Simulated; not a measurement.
Run report: HgS, single-point calculation

- system: HgS (F-43m, 2 atoms in the cell)
- method: DFT, PBE, plane waves, PAW, no spin polarisation

The structure derives from an entry of the Crystallography Open Database. Figures and captions count atoms from 1; the log counts them from 0 in places.

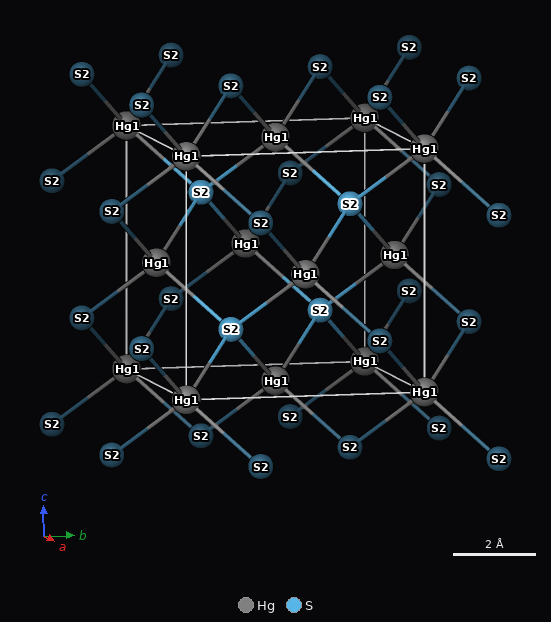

Fig. 1: The structure as given in the input (ball-and-stick view of the cell 4 times as large as that of the calculation, set on its symmetry axes, seen slightly off an axis; neighbours outside the cell are drawn fainter; atoms are numbered from 1 in the order of the input). An atom can appear more than once, as a periodic image.

Input
```yaml
crystal:
  lattice:
    - [4.2366241463, 0.0, 0.0]
    - [0.0, 5.9914913264, 0.0]
    - [2.1183120732, -2.9957456632, 2.1183120732]
  atoms:
    - { symbol: Hg, position: [0.0, 0.0, 0.0] }
    - { symbol: S, position: [0.5, 0.75, 0.0] }
basis:
  ecutwfc: 420
kpoints:
  mp_grid: { grid: [8, 6, 16] }
hamiltonian:
  xc: pbe
scf:
  occupations: { method: methfessel_paxton, width: 0.2 }
  mixing: { algorithm: msr1, beta: 0.3, ndim: 16 }
output:
  forces: true
  eigenvalues: true
  stress: true
```

Machine: 4 threads of Arm Neoverse V1, 24 GiB of memory available, shared host.

Run as:
```bash
dft run input.yaml --threads 4 --pin off --max-ram 10240MiB --backend cpu --events-out ev --progress --plain --runs-dir out
```

What the program printed
```
Warning: crystal.symmetry: narrowed to the stabiliser of the k-point mesh — unitary ops 24 → 2; excluded 22 operations that carry a point of the 8×6×16 mesh (shift [0, 0, 0]) off the mesh (the run samples exactly the mesh kpoints.mp_grid names, as under crystal.symmetry.detect: false, and its converged state has the mesh's symmetry, not the crystal's; ε∞, the Born charges and the force constants of a linear response (`dielectric:` by the response, `phonons.method: dfpt`) are averaged over those of the crystal's operations that the state keeps within a tolerance, where `mesh_tensors`, `unaveraged_element` or `gamma_mean_max_change_ev_ang2` stands beside them; a row that `dielectric.field_direction` solves alone is averaged likewise, with nothing beside; a Γ-centred mesh of equal divisions is mapped onto itself by every operation and keeps the whole group, as does a half-shifted one under kpoints.further_shifts: images)
Engine: dft, aarch64-unknown-linux-gnu
Pseudopotentials: kind: paw
Pseudopotential: Hg, paw, valence charge 20, recommended cutoff 420 eV (normal), Hg.paw
Pseudopotential: S, paw, valence charge 6, recommended cutoff 420 eV (normal), S.paw
Functional definition: PBE
  parameter kappa = 0.804
  parameter beta = 0.06672455060314922
  exchange = pbe_x(kappa = kappa, mu = beta*pi^2/3)
  correlation = pbe_c(beta = beta)
Crystal: 2 atoms, lattice volume = 53.771 Å³
Basis set: ecut = 420 eV, 1067 PW (Γ), exchange–correlation on 60×90×60 points (8 copies of the dense FFT grid, shifted against one another)
Bands: 17, of which v1, the nominal top of the filled ones, is band 13 counted from 1 (12 counted from 0)
Symmetry: 2 space group operations
k-points: 226 of 768 (time reversal used)
Non-local potential: Hg, projectors of the file, l = 0: 3, l = 1: 2, l = 2: 2, l = 3: 1
Non-local potential: S, projectors of the file, l = 0: 2, l = 1: 2, l = 2: 2
PAW form: soft (Blöchl's): semilocal exchange-correlation on the pseudo side does not see the compensation charge
PAW one-centre angular grid: Hg, 590 points (default); XC on 64 Gauss nodes
PAW one-centre angular grid: S, 110 points (default); XC on 64 Gauss nodes
Initial density: superposition of atomic densities (neutral atoms: chi_scale 0, normalization atom), corrected by the library's trained network
Initial wavefunctions: pseudopotential atomic-orbital guess
Functional: x = pbe(κ = 0.804, μ = 0.2195149727645171), c = pbe(β = 0.06672455060314922)
SCF iter   1: F=—  HF=-14715.809716 eV  |F-HF|=—  |Δ(HF+E_count)|=         —  Δρ=1.05e-3  dr2=8.85e-4  ethr=1.77e-3  ⟨swp⟩=5.0  Hψ=18562  notcnv=0
preconditioner: auto → none  [insulator: Δε(μ)=0.619 eV  Ē_g=11.154 eV  σ=0.200 eV  W_gap=0.61  n_scr=14 (ndim 16)  ℏωp=21.5 eV  f_vac=0.143  D(μ)=0.10/eV (n_scr^D=0)  ε∞_Penn≈4.7]
SCF iter   2: F=—  HF=-14715.810380 eV  |F-HF|=—  |Δ(HF+E_count)|=   6.64e-4  S|Δr|=    0.00e0  Δρ=4.88e-4  dr2=1.04e-4  ethr=3.40e-6  ⟨swp⟩=2.9  Hψ=9041  notcnv=0
SCF iter   3: F=—  HF=-14715.810437 eV  |F-HF|=—  |Δ(HF+E_count)|=   5.66e-5  S|Δr|=    0.00e0  Δρ=2.47e-4  dr2=1.69e-5  ethr=3.98e-7  ⟨swp⟩=2.0  Hψ=4506  notcnv=0
SCF iter   4: F=—  HF=-14715.810468 eV  |F-HF|=—  |Δ(HF+E_count)|=   3.15e-5  S|Δr|=    0.00e0  Δρ=7.76e-5  dr2=1.88e-6  ethr=6.50e-8  ⟨swp⟩=2.0  Hψ=5852  notcnv=0
SCF iter   5: F=-14715.810473 eV  HF=-14715.810473 eV  |F-HF|=7.44e-8  |Δ(HF+E_count)|=   4.98e-6  S|Δr|=    0.00e0  Δρ=1.00e-5  dr2=2.42e-8  ethr=3.85e-10  ⟨swp⟩=3.4  Hψ=17619  notcnv=0
SCF 1 converged in 5 iterations: F = -14715.810473 eV  dr2 = 2.42e-8
  greatest PAW one-centre occupation: 1.000 electrons in one spin orbital (limit 2), on the Hg atom at site 0 (counted from 0), in its partial waves of l = 0
```

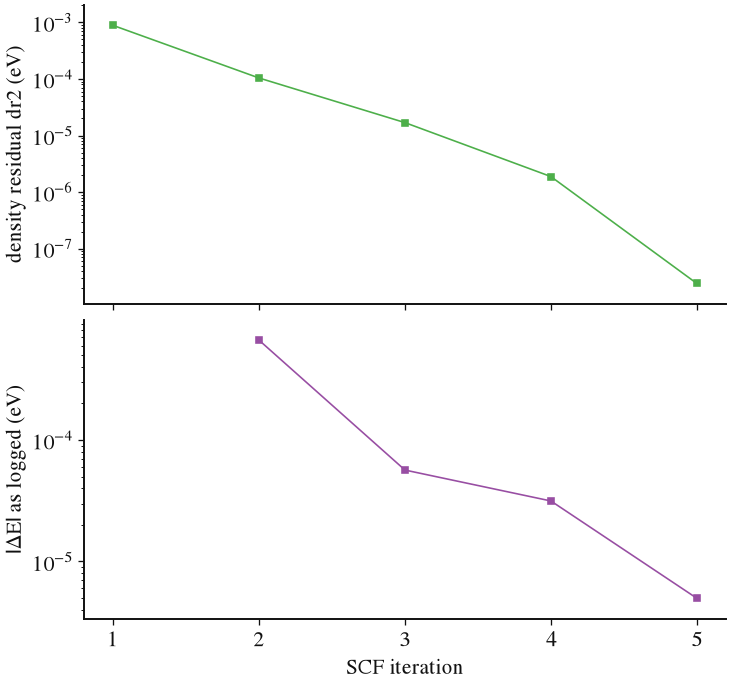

Fig. 2: Convergence of the self-consistent field: density residual dr2 and size of the energy change against the SCF iteration. The residual falls at every step.

```
SCF converged after 5 iterations
Stability not checked: this state was not tested for a lower state beside it, because cold or Methfessel-Paxton smearing, or corrected tetrahedra, fill the levels in a way that the test cannot read (fill_not_monotonic; see scf.lower_state_search)
Free energy (F): -14715.810473 eV
Harris-Foulkes:  -14715.810473 eV  (|F-HF|=7.44e-8)
Internal energy: -14715.811382 eV  (E = F + TS)
E sigma→0 (E₀):  -14715.810700 eV
Entropy (-TS):   0.000908 eV (0.454 meV/atom)
Fermi energy:    7.233122 eV
Step filling:    the computed levels leave a gap of 0.0001 eV = 0.0 smearing widths at the electron count; against every level under it full and every level over it empty, smearing changes F+E_penalty+E_count by +0.258 meV and its σ→0 estimate by +0.031 meV
--- Per-component energies (eV) ---
  E_band       = -514.692546
  E_kinetic    = 707.955501
  E_local      = -3531.685469  (includes V_loc(G=0)·N_el)
  E_nonlocal   = 101.775329
  E_hartree    = 1500.096999
  E_xc         = -316.185406
  E_vxc        = -347.935974  (∫ρ·V_xc dr)
  E_paw        = -10544.342119  (= ΣΔE_a)
  E_vpaw       = -444.999996  (= ΣTr[D̂ρ^β])
  E_aug_tail   = 0.000932  (compensation charges beyond the density's cutoff)
  E_ewald      = -2633.427148
  E_smearing   = 0.000908  (= −TS)
  E_closure    = 0.000000  (closes the sum)
  Σ components = -14715.810473   (vs F -14715.810473, Δ=0.00e0)
--- Forces (eV/Å), atoms counted from 1 ---
  atom   1  Hg     0.00000000     0.00048953     0.00006890
  atom   2  S     -0.00000000    -0.00048981    -0.00006889
  max |Σ_I F_I| component: 2.74e-7 eV/Å
--- Stress (GPa, compression-positive) ---
        0.001339       0.000000      -0.000000
        0.000000       0.000479       0.000124
       -0.000000       0.000124      -0.006360
  P = ⅓ Tr σ = -0.0015 GPa (-0.015 kbar)
--- Band table (eV; the first three rows and the last of 226) ---
  k-point 0: bands = ["-106.7506", "-55.2241", "-55.2240", "-55.2238", "-5.5575", "0.5320", "0.5322", "0.5323", "1.3055", "1.3056", "6.6725", "7.2060", "7.2063", "7.2064", "13.3104", "13.3105", "13.3106"]
  k-point 1: bands = ["-106.7506", "-55.2241", "-55.2240", "-55.2238", "-5.5132", "0.5460", "0.5503", "0.5634", "1.2980", "1.3098", "5.9669", "7.0222", "7.1572", "7.8301", "12.9699", "13.4080", "13.5005"]
  k-point 2: bands = ["-106.7506", "-55.2242", "-55.2241", "-55.2238", "-5.3946", "0.6015", "0.6050", "0.6463", "1.2822", "1.3269", "5.0131", "6.5015", "7.0026", "8.5911", "12.6168", "13.6709", "13.7796"]
  k-point 225: bands = ["-106.7506", "-55.2244", "-55.2243", "-55.2242", "-4.9398", "0.8417", "0.9480", "1.2283", "1.2549", "1.9483", "2.4412", "4.7629", "5.1306", "10.8200", "12.5668", "13.9005", "15.1526"]
```

Key numbers

```tsv
quantity	value
outcome	converged
space group (tolerance 0.01 Å)	F-43m (216)
electrons treated	26
free energy	−14715.8105 eV
Fermi energy	7.233 eV
gap on the k-point mesh	none (metallic)
pressure	0.00 GPa
largest force (length of the vector)	under 0.001 eV/Å
wall time	4.4 s (CPU time 17 s)
peak memory	0.46 GiB
```

Notes

Settings chosen away from the usual ones: scf.occupations.method set to methfessel_paxton (from gaussian); scf.occupations.width set to 0.2 (from 0.1); scf.mixing.algorithm set to msr1; scf.mixing.beta set to 0.3; scf.mixing.ndim set to 16. These settings are looser than, or depart from, a standard set-up, so the numbers are not reference values for this system. The program warns: the k-point mesh lowers the symmetry that the run can use. Spin–orbit coupling is left out, which matters for Hg.
